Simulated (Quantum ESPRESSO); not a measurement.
Consider NdO (Fm-3m).

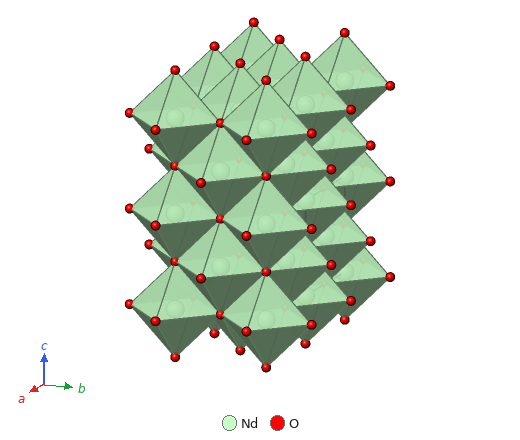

The structure (neodymium light green, oxygen red). 2×1×2 conventional cells are drawn. Some periodic images of atoms are drawn too.

```cif
data_structure
_symmetry_space_group_name_H-M 'P 1'
_symmetry_Int_Tables_number 1
_cell_length_a 3.5720
_cell_length_b 3.5720
_cell_length_c 3.5720
_cell_angle_alpha 60.000
_cell_angle_beta 60.000
_cell_angle_gamma 60.000
_cell_volume 32.23
loop_
_atom_site_label
_atom_site_type_symbol
_atom_site_fract_x
_atom_site_fract_y
_atom_site_fract_z
_atom_site_occupancy
Nd1 Nd 0.00000 0.00000 0.00000 1
O2 O 0.50000 0.50000 0.50000 1
```

Absorber: atom 1, with 6 O at 2.53 Å (octahedral, site symmetry m-3m). Method: Quantum ESPRESSO XSpectra, LDA, excited-electron core hole (neutral cell), 12-atom cell with 6.2 Å between holes, 4×5×5 k points, dipole transitions, Lorentzian half width 1.82 eV (not a setting of the program: the run's 0.4 eV curve was folded afterwards with a further Lorentzian), without spin-orbit coupling.

Question: Where do the maxima of the Nd L₃ edge fall?

Main maxima up to 30 eV above the zero (height): 3.0 eV (2.05). At an L edge the dipole rule selects empty d (and weakly s) states on the absorber, and the strong line at the onset measures the empty part of its d band. 

The Nd L₃ spectrum (energy from the energy zero of the input (xe0, at the border of filled and empty states); intensity scaled to a mean of 1 over the first 20 eV; folded afterwards to Lorentzian half width 1.82 eV; the points at xe0, where the cut of filled states can leave a spike, are interpolated):

```tsv
E (eV)	intensity
-2.0	0.43
-0.5	0.81
1.0	1.44
2.5	2.00
4.0	1.83
5.5	1.36
7.0	0.96
8.5	0.75
10.0	0.69
11.5	0.70
13.0	0.67
14.5	0.64
16.0	0.69
17.5	0.68
19.0	0.67
20.5	0.68
22.0	0.68
23.5	0.66
25.0	0.66
26.5	0.70
28.0	0.82
29.5	0.93
31.0	0.94
```

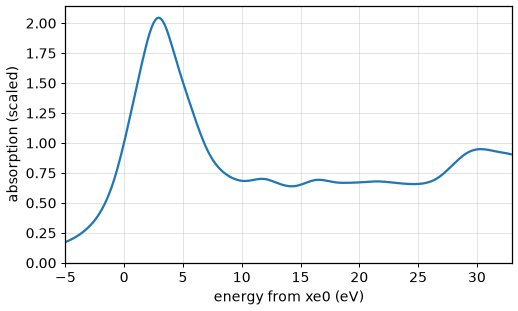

The Nd L₃ edge.

Only the L₃ part is meant: spin–orbit coupling of the core level isn't computed and the L₂ copy isn't added. The run has no spin polarisation, although Nd can carry a moment. Lanthanide 4f electrons are frozen in the core. The unit cell's mesh shows no gap over 0.35 eV. That is right for a metallic compound; for a small-gap or correlated insulator it would be the fault of the functional or of the assumed magnetic order, and the hole would be screened too well. The holes are only 6.2 Å apart, so the shape is probably not converged with cell size; no larger cell was run here. The structure is a computed Materials Project entry and may be a hypothetical form.

Run times and hardware (LDA, NdO, cutoff 47 Ry), all on 4 MPI ranks of Arm Neoverse V2, shared host:

| program | run | atoms | k-mesh | core hole | wall time |
| --- | --- | --- | --- | --- | --- |
| Quantum ESPRESSO's pw.x | SCF | 2 | 9×9×9 | – | 4.5 s |
| Quantum ESPRESSO's pw.x | SCF | 12 | 5×5×5 | XCH | 2.7 min |
| Quantum ESPRESSO's xspectra.x | absorption spectrum | 12 | 4×5×5 | XCH | 13 min |

Each time is that of one step. Some steps read the files of earlier runs, which need not all be listed here.

[Banner, clock and machine lines of the logs are left out without a mark of their own.]

[Logs are printed without paths, hosts, clocks, repeated set-up lines and the standing remarks that a program may print on its own settings, such as how far it seeks lower states.]

[Hosts, paths, dates, database ids (printed as entryN), source tags and the programs' standing remarks are cut or masked in the printed files.]

[Lists of maxima count a maximum above −3 eV only where it reaches 4 % of the highest in the window and stands out from its surroundings by 2 % of it (1.5 % where it reaches 55 %); shoulders and weaker maxima are passed over, and of the rest the first, up to two pre-edge ones and the few strongest are named.]

[This study's Quantum ESPRESSO runs used version 7.5.]
